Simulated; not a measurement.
Single-point calculation, with input and output: ZnNi

The run: single-point calculation of ZnNi (2 atoms in the cell). Method and program: DFT LDA, scalar-relativistic, plane waves, PAW, no spin polarisation.

The structure derives from an entry of the Crystallography Open Database. It belongs to a series of runs on one base structure; here: volume × 1.02, shape and atoms relaxed.

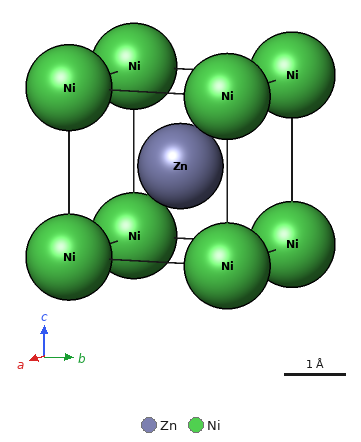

**Figure 1.** The input geometry (spheres-only view of the cell of the calculation, seen slightly off an axis). An atom can appear more than once, as a periodic image.

## Input
```yaml
crystal:
  lattice:
    - [2.826246437, 0.0, 0.0]
    - [0.0, 2.826246437, 0.0]
    - [0.0, 0.0, 2.826246437]
  atoms:
    - { symbol: Zn, position: [0.5, 0.5, 0.5] }
    - { symbol: Ni, position: [0.0, 0.0, 0.0] }
basis:
  ecutwfc: 420
kpoints:
  mp_grid: { grid: [14, 14, 14] }
hamiltonian:
  xc: lda
scf:
  occupations: { method: fermi_dirac, width: 0.15 }
output:
  forces: true
  stress: true
  eigenvalues: true
```

Launch command:
```bash
dft run input.yaml --threads 1 --pin off --max-ram 3072MiB --backend cpu --events-out ev --progress --plain --runs-dir out
```

## The program's output
```
Engine: dft, aarch64-unknown-linux-gnu
Pseudopotentials: kind: paw
Pseudopotential: Zn, paw, valence charge 12, recommended cutoff 420 eV (normal), Zn.paw
Pseudopotential: Ni, paw, valence charge 18, recommended cutoff 420 eV (normal), Ni.paw
Functional definition: SPW92
  exchange = slater_x
  correlation = pw_c
Crystal: 2 atoms, lattice volume = 22.575 Å³
Basis set: ecut = 420 eV, 461 PW (Γ)
Bands: 19, of which v1, the nominal top of the filled ones, is band 15 counted from 1 (14 counted from 0)
Symmetry: 48 space group operations
Space group: Pm-3m (ITA 221), of the structure as read, at distance tolerance 2.8e-5 Å
k-points: 120 of 2744
Non-local potential: Zn, projectors of the file, l = 0: 2, l = 1: 2, l = 2: 3, l = 3: 1
Non-local potential: Ni, projectors of the file, l = 0: 3, l = 1: 2, l = 2: 3, l = 3: 1
PAW form: soft (Blöchl's): semilocal exchange-correlation on the pseudo side does not see the compensation charge
PAW frozen core: Zn, regenerated for the run's functional, and the local potential with it (the file was generated under x = pbe(κ = 0.804, μ = 0.2195149727645171), c = pbe(β = 0.06672455060314922))
PAW frozen core: Ni, regenerated for the run's functional, and the local potential with it (the file was generated under x = pbe(κ = 0.804, μ = 0.2195149727645171), c = pbe(β = 0.06672455060314922))
PAW one-centre angular grid: Zn, 590 points (default); XC on 64 Gauss nodes
PAW one-centre angular grid: Ni, 590 points (default); XC on 64 Gauss nodes
Initial density: superposition of atomic densities (neutral atoms: chi_scale 0, normalization atom), corrected by the library's trained network
Initial wavefunctions: pseudopotential atomic-orbital guess
Functional: x = slater, c = lda
SCF iter   1: F=—  HF=-9020.244582 eV  |F-HF|=—  |Δ(HF+E_count)|=         —  Δρ=2.65e-2  dr2=8.90e-2  ethr=1.77e-3  ⟨swp⟩=4.9  Hψ=10041  notcnv=0
preconditioner: auto → none  [metal: Δε(μ)=0.021 eV  Ē_g=11.747 eV  σ=0.150 eV  W_gap=0.03  n_scr=6 (ndim 8)  ℏωp=36.7 eV  f_vac=0.000  D(μ)=1.03/eV (n_scr^D=6)  sad-step TF]
SCF iter   2: F=—  HF=-9020.235010 eV  |F-HF|=—  |Δ(HF+E_count)|=   9.57e-3  Δρ=1.21e-2  dr2=2.13e-2  ethr=2.97e-4  ⟨swp⟩=1.7  Hψ=3382  notcnv=0  defer=2
SCF iter   3: F=—  HF=-9020.232889 eV  |F-HF|=—  |Δ(HF+E_count)|=   2.12e-3  Δρ=2.36e-3  dr2=5.90e-4  ethr=7.10e-5  ⟨swp⟩=1.2  Hψ=2310  notcnv=0  defer=2
SCF iter   4: F=—  HF=-9020.232621 eV  |F-HF|=—  |Δ(HF+E_count)|=   2.68e-4  Δρ=6.62e-4  dr2=6.11e-5  ethr=1.97e-6  ⟨swp⟩=2.0  Hψ=3540  notcnv=0  defer=2
SCF iter   5: F=—  HF=-9020.232596 eV  |F-HF|=—  |Δ(HF+E_count)|=   2.57e-5  Δρ=1.48e-4  dr2=2.18e-6  ethr=2.04e-7  ⟨swp⟩=2.0  Hψ=3012  notcnv=0  defer=2
SCF iter   6: F=-9020.232594 eV  HF=-9020.232594 eV  |F-HF|=2.14e-8  |Δ(HF+E_count)|=   1.24e-6  Δρ=1.60e-5  dr2=1.92e-8  ethr=3.33e-10  ⟨swp⟩=4.3  Hψ=11483  notcnv=0
SCF 1 converged in 6 iterations: F = -9020.232594 eV  dr2 = 1.92e-8
  greatest PAW one-centre occupation: 1.002 electrons in one spin orbital (limit 2), on the Ni atom at site 1 (counted from 0), in its partial waves of l = 1
```

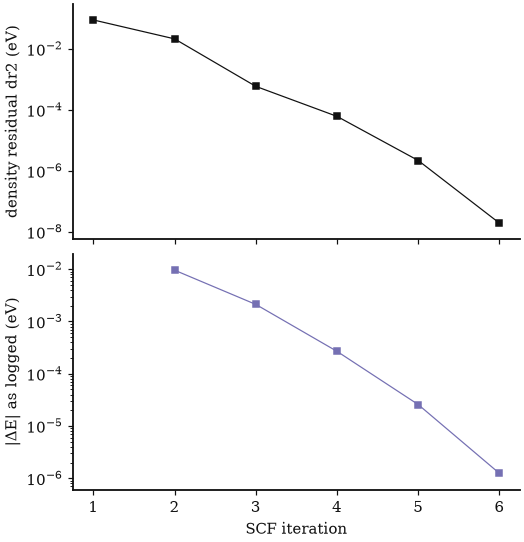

**Figure 2.** Convergence of the self-consistent field: density residual dr2 and size of the energy change against the SCF iteration. The residual falls at every step.

```
SCF converged after 6 iterations
Free energy (F): -9020.232594 eV
Harris-Foulkes:  -9020.232594 eV  (|F-HF|=2.14e-8)
Internal energy: -9020.161081 eV  (E = F + TS)
E sigma→0 (E₀):  -9020.196837 eV
Entropy (-TS):   -0.071514 eV (-35.757 meV/atom)
Fermi energy:    15.955585 eV
--- Per-component energies (eV) ---
  E_band       = -208.179110
  E_kinetic    = 419.587872
  E_local      = -4987.228108  (includes V_loc(G=0)·N_el)
  E_nonlocal   = 1255.375297
  E_hartree    = 2097.074778
  E_xc         = -222.435315
  E_vxc        = -165.915585  (∫ρ·V_xc dr)
  E_paw        = -3319.292992  (= ΣΔE_a)
  E_vpaw       = -924.144703  (= ΣTr[D̂ρ^β])
  E_aug_tail   = 0.000142  (compensation charges beyond the density's cutoff)
  E_ewald      = -4265.234016
  E_core_change = 1.991262  (= ΣΔE_core)
  E_smearing   = -0.071514  (= −TS)
  E_closure    = -0.000000  (closes the sum)
  Σ components = -9020.232594   (vs F -9020.232594, Δ=0.00e0)
--- Forces (eV/Å), atoms counted from 1 ---
  atom   1  Zn     0.00000000     0.00000000     0.00000000
  atom   2  Ni    -0.00000000     0.00000000    -0.00000000
  max |Σ_I F_I| component: 5.06e-30 eV/Å
--- Stress (GPa, compression-positive) ---
       -3.594961      -0.000000       0.000000
       -0.000000      -3.594961       0.000000
       -0.000000       0.000000      -3.594961
  P = ⅓ Tr σ = -3.5950 GPa (-35.950 kbar)
--- Band table (eV; the first three rows and the last of 120) ---
  k-point 0: bands = ["-86.2524", "-47.0835", "-47.0835", "-47.0835", "5.3380", "8.1004", "8.1004", "9.0046", "9.0046", "9.0046", "13.6037", "13.6037", "14.9620", "14.9620", "14.9620", "23.3550", "23.3550", "23.3550", "29.1411"]
  k-point 1: bands = ["-86.2523", "-47.0850", "-47.0834", "-47.0834", "5.4395", "8.1147", "8.1258", "8.9943", "8.9943", "9.0098", "13.5956", "13.6109", "14.9098", "14.9098", "14.9569", "22.5173", "23.5272", "23.5272", "29.1793"]
  k-point 2: bands = ["-86.2521", "-47.0891", "-47.0831", "-47.0831", "5.7401", "8.1552", "8.1996", "8.9657", "8.9657", "9.0244", "13.5723", "13.6183", "14.7700", "14.7700", "14.9425", "20.8157", "24.0259", "24.0259", "29.2948"]
  k-point 119: bands = ["-86.2465", "-47.1077", "-47.1077", "-47.1077", "8.2802", "8.2802", "8.2802", "9.3955", "9.3955", "12.4410", "12.4410", "12.4410", "15.3111", "15.3111", "21.0078", "21.5704", "21.5704", "21.5704", "22.1796"]
```

## Summary

- outcome: converged
- space group (tolerance 0.01 Å): Pm-3m (221)
- electrons treated: 30
- free energy: −9020.2326 eV
- Fermi energy: 15.956 eV
- gap on the k-point mesh: none (metallic)
- pressure: −3.59 GPa
- largest force (length of the vector): under 0.001 eV/Å
- hardware: 1 thread of Arm Neoverse V2, 24 GiB of memory available, shared host
- wall time: 2.4 s
- peak memory: 0.31 GiB

## Notes

Results for this metal are sensitive to the k-point mesh. The run has no spin polarisation, so a magnetic state may lie lower.
